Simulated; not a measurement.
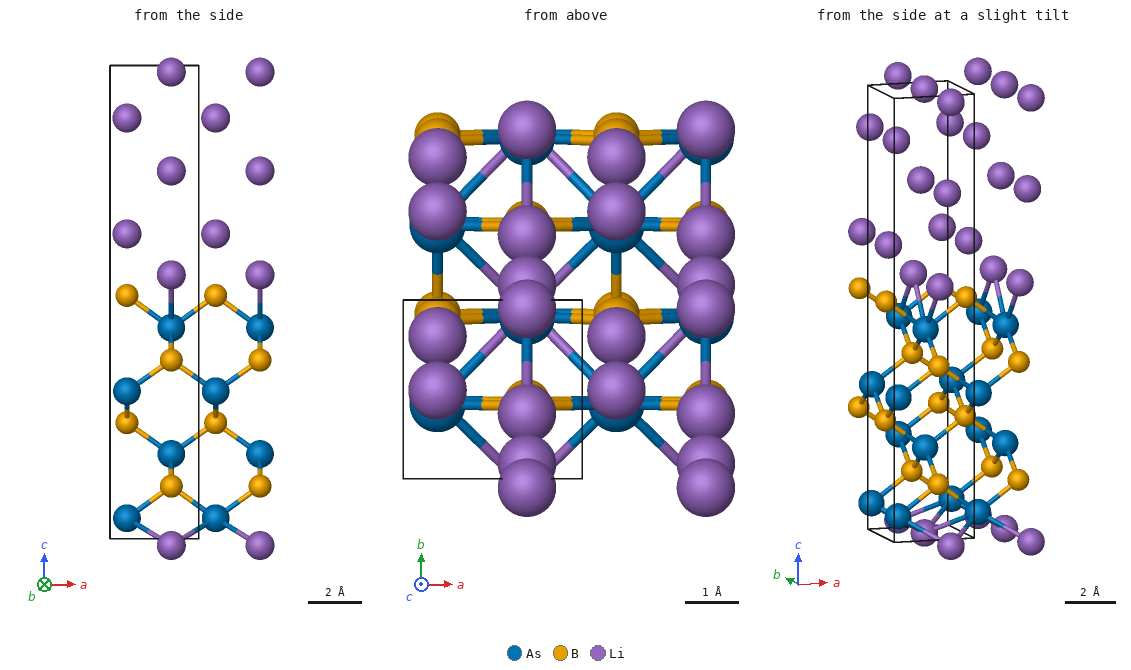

A ball-and-stick picture of a periodic stack of two materials, seen from the side, from above and from the side at a slight tilt; the box is the simulation cell in a reduced setting, and 2×2 cells are drawn in the plane (a layer on the cell's face shows at both ends).

Q: What is joined to what, and on which faces?

A: BAs (1 0 0) (F-43m, 8 atoms) and Li (1 0 0) (Im-3m, 5 atoms).

Q: Give the in-plane cell and the period of the stack.

A: The in-plane vectors are 3.38 and 3.38 Å long, those of BAs, to which Li is strained; the stack repeats after 18.1 Å.

The atoms and the stacking vector were relaxed with DFT r2SCAN, scalar-relativistic, plane waves, PAW, the in-plane cell held. The two parents, named as they started, are listed structures, not always the stable forms, and thin layers can change their stacking on relaxation.

The r2SCAN cell relaxation behind this (13 atoms in its input) needed 32 min of wall time on 4 threads of Intel Xeon Platinum 8259CL (Skylake/Cascade Lake), with a peak memory of 2 GiB. The host was shared with other jobs. The program was a development build.
